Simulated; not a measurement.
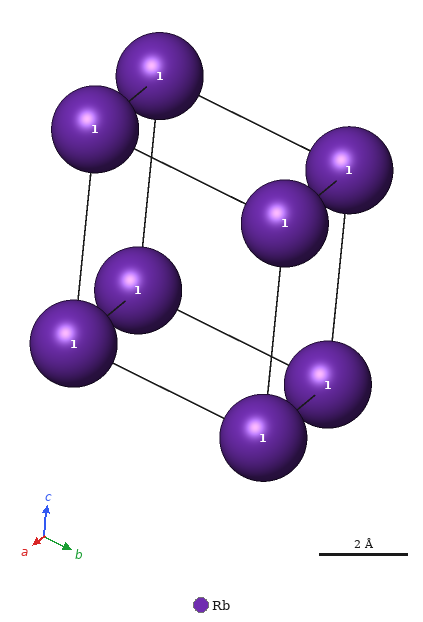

*The input geometry (spheres-only view of the cell of the calculation, seen slightly off an axis; atoms are numbered from 1 in the order of the input).*

# Run report: Rb, single-point calculation

- system: Rb (Im-3m, 1 atom in the cell)
- method: DFT, PBE, plane waves, PAW, no spin polarisation

The structure derives from an entry of the Crystallography Open Database. Figures and captions count atoms from 1; the log counts them from 0 in places.

**The input**
```yaml
crystal:
  lattice:
    - [-2.8576466367, 2.8576466367, 2.8576466367]
    - [2.8576466367, -2.8576466367, 2.8576466367]
    - [2.8576466367, 2.8576466367, -2.8576466367]
  atoms:
    - { symbol: Rb, position: [0.0, 0.0, 0.0] }
basis:
  ecutwfc: 420
kpoints:
  mp_grid: { grid: [4, 4, 4] }
  band_path:
    path:
      - [[0.0, 0.0, 0.0], [0.5, -0.5, 0.5], [0.0, 0.0, 0.5], [0.0, 0.0, 0.0], [0.25, 0.25, 0.25], [0.5, -0.5, 0.5]]
      - [[0.25, 0.25, 0.25], [0.0, 0.0, 0.5]]
    npoints: 14
hamiltonian:
  xc: pbe
scf:
  occupations: { method: fermi_dirac, width: 0.15 }
  n_extra_bands: 6
output:
  forces: true
  stress: true
  eigenvalues: true
  populations: true
  dos: { projected: true, de: 0.02, nscf_kmesh: { grid: [6, 6, 6] } }
  bader: true
  write_density: true
  write_potential: true
  elf: true
  volumetric_format: npy
```

Run on 1 thread of INTEL XEON PLATINUM @ 2.10GHz (Emerald Rapids), 24 GiB of memory available, shared host.

Launched with:
```bash
dft run input.yaml --threads 1 --pin off --max-ram 2560MiB --backend cpu --events-out ev --progress --plain --runs-dir out
```

**What the program printed**
```
scf.n_extra_bands = 6 over 5 filled bands (N_el = 9.0): the run solves 11 bands
Engine: dft, x86_64-unknown-linux-gnu
Pseudopotentials: kind: paw
Pseudopotential: Rb, paw, valence charge 9, recommended cutoff 420 eV (normal), Rb.paw
Functional definition: PBE
  parameter kappa = 0.804
  parameter beta = 0.06672455060314922
  exchange = pbe_x(kappa = kappa, mu = beta*pi^2/3)
  correlation = pbe_c(beta = beta)
Crystal: 1 atoms, lattice volume = 93.344 Å³
Basis set: ecut = 420 eV, 1865 PW (Γ), exchange–correlation on 72×72×72 points (8 copies of the dense FFT grid, shifted against one another)
Bands: 11, of which v1, the nominal top of the filled ones, is band 5 counted from 1 (4 counted from 0)
Symmetry: 48 space group operations
Space group: Im-3m (ITA 229), of the structure as read, at distance tolerance 4.5e-5 Å
k-points: 8 of 64
Non-local potential: Rb, projectors of the file, l = 0: 3, l = 1: 2, l = 2: 2
PAW form: soft (Blöchl's): semilocal exchange-correlation on the pseudo side does not see the compensation charge
PAW one-centre angular grid: Rb, 110 points (default); XC on 64 Gauss nodes
Initial density: superposition of atomic densities (neutral atoms: chi_scale 0, normalization atom), corrected by the library's trained network
Initial wavefunctions: pseudopotential atomic-orbital guess
Functional: x = pbe(κ = 0.804, μ = 0.2195149727645171), c = pbe(β = 0.06672455060314922)
SCF iter   1: F=—  HF=-3267.359506 eV  |F-HF|=—  |Δ(HF+E_count)|=         —  Δρ=1.43e-4  dr2=1.87e-5  ethr=1.77e-3  ⟨swp⟩=7.8  Hψ=684  notcnv=0
preconditioner: auto → Kerker (q_TF=auto, 1.847 Å⁻¹)  [metal: Δε(μ)=0.265 eV  Ē_g=4.239 eV  σ=0.150 eV  W_gap=0.36  n_scr=12 (ndim 8)  ℏωp=3.8 eV  f_vac=0.000  D(μ)=1.45/eV (n_scr^D=12)]
SCF iter   2: F=—  HF=-3267.359986 eV  |F-HF|=—  |Δ(HF+E_count)|=   4.80e-4  Δρ=1.04e-4  dr2=9.93e-6  ethr=2.07e-7  ⟨swp⟩=3.1  Hψ=224  notcnv=0
SCF iter   3: F=—  HF=-3267.359994 eV  |F-HF|=—  |Δ(HF+E_count)|=   7.74e-6  Δρ=3.45e-5  dr2=1.33e-6  ethr=1.10e-7  ⟨swp⟩=3.0  Hψ=134  notcnv=0
SCF iter   4: F=—  HF=-3267.359994 eV  |F-HF|=—  |Δ(HF+E_count)|=   8.19e-7  Δρ=2.43e-5  dr2=4.00e-7  ethr=1.47e-8  ⟨swp⟩=1.6  Hψ=93  notcnv=0
iter 5 did not close the SCF: its close was put off for the readings that it lacked (scf_convergence_deferred on its scf_iter line)
SCF iter   5: F=-3267.359995 eV  HF=-3267.359995 eV  |F-HF|=2.70e-8  |Δ(HF+E_count)|=   2.49e-7  Δρ=3.56e-6  dr2=1.77e-8  ethr=4.44e-9  ⟨swp⟩=2.0  Hψ=107  notcnv=0
SCF iter   6: F=-3267.359995 eV  HF=-3267.359995 eV  |F-HF|=8.38e-10  |Δ(HF+E_count)|=   2.93e-8  Δρ=7.38e-7  dr2=4.47e-10  ethr=1.96e-10  ⟨swp⟩=6.2  Hψ=477  notcnv=0
SCF 1 converged in 6 iterations: F = -3267.359995 eV  dr2 = 4.47e-10
  greatest PAW one-centre occupation: 0.975 electrons in one spin orbital (limit 2), on the Rb atom at site 0 (counted from 0), in its partial waves of l = 0
NSCF: frozen V_eff on 86 k-points
NSCF: frozen V_eff on 16 k-points
SCF converged after 6 iterations
Free energy (F): -3267.359995 eV
Harris-Foulkes:  -3267.359995 eV  (|F-HF|=8.38e-10)
Internal energy: -3267.264757 eV  (E = F + TS)
E sigma→0 (E₀):  -3267.312376 eV
Entropy (-TS):   -0.095238 eV (-95.238 meV/atom)
Fermi energy:    1.821398 eV
--- Per-component energies (eV) ---
  E_band       = -119.876604
  E_kinetic    = 190.808374
  E_local      = -713.905294  (includes V_loc(G=0)·N_el)
  E_nonlocal   = 173.524810
  E_hartree    = 200.888904
  E_xc         = -129.225482
  E_vxc        = -135.118162  (∫ρ·V_xc dr)
  E_paw        = -2618.010522  (= ΣΔE_a)
  E_vpaw       = -36.963916  (= ΣTr[D̂ρ^β])
  E_aug_tail   = -0.000001  (compensation charges beyond the density's cutoff)
  E_ewald      = -371.345545
  E_smearing   = -0.095238  (= −TS)
  E_closure    = 0.000000  (closes the sum)
  Σ components = -3267.359995   (vs F -3267.359995, Δ=0.00e0)
--- Forces (eV/Å), atoms counted from 1 ---
  atom   1  Rb     0.00000000    -0.00000000     0.00000000
  max |Σ_I F_I| component: 2.47e-31 eV/Å
--- Stress (GPa, compression-positive) ---
        0.005678       0.000000       0.000000
       -0.000000       0.005678      -0.000000
       -0.000000      -0.000000       0.005678
  P = ⅓ Tr σ = 0.0057 GPa (0.057 kbar)
--- Band table (eV; the first three rows and the last of 8) ---
  k-point 0: bands = ["-27.0741", "-11.1191", "-11.1191", "-11.1191", "-0.0996", "5.4932", "5.4932", "5.4932", "6.4091", "6.4091", "8.4370"]
  k-point 1: bands = ["-27.0723", "-11.1633", "-11.1338", "-11.1190", "0.5936", "4.2878", "4.8397", "6.1348", "6.2306", "6.3227", "8.4348"]
  k-point 2: bands = ["-27.0704", "-11.2064", "-11.1485", "-11.1190", "2.0826", "2.6005", "4.4182", "6.0363", "6.9177", "7.0158", "7.6678"]
  k-point 7: bands = ["-27.0675", "-11.1820", "-11.1820", "-11.1820", "3.1129", "3.1129", "5.0218", "5.0218", "5.0218", "6.4955", "7.7433"]
--- Löwdin populations: 1 site ---
  site symbol       q [e]
     0     Rb      8.9601
  spilling = 0.004428 (of n_electrons = 9.000000)
--- Bader charges: 1 site ---
  site symbol  charge [e]  shift [e]
     0     Rb      0.0000     0.0000
  estimated error of the sums over rays = 2.9e-7 e
```

**File bader_charges.tsv**
```
# site	symbol	x_ang	y_ang	z_ang	partial_charge_e	electrons	volume_ang3	relative_density_drop	shared_charge_e	partial_wave_shift_e
# quadrature_error_electrons = 2.9e-7
0	Rb	0.0000	0.0000	0.0000	0.00000	37.00000	93.34	-	0.00000	0.00000
```

**Results in brief**

```tsv
quantity	value
outcome	converged
space group (tolerance 0.01 Å)	Im-3m (229)
electrons treated	9
free energy	−3267.3600 eV
Fermi energy	1.821 eV
gap on the k-point mesh	none (metallic)
pressure	0.01 GPa
largest force (length of the vector)	under 0.001 eV/Å
wall time	5 s
peak memory	0.38 GiB
```

These settings are looser than, or depart from, a standard set-up, so the numbers are not reference values for this system. Results for this metal are sensitive to the k-point mesh.
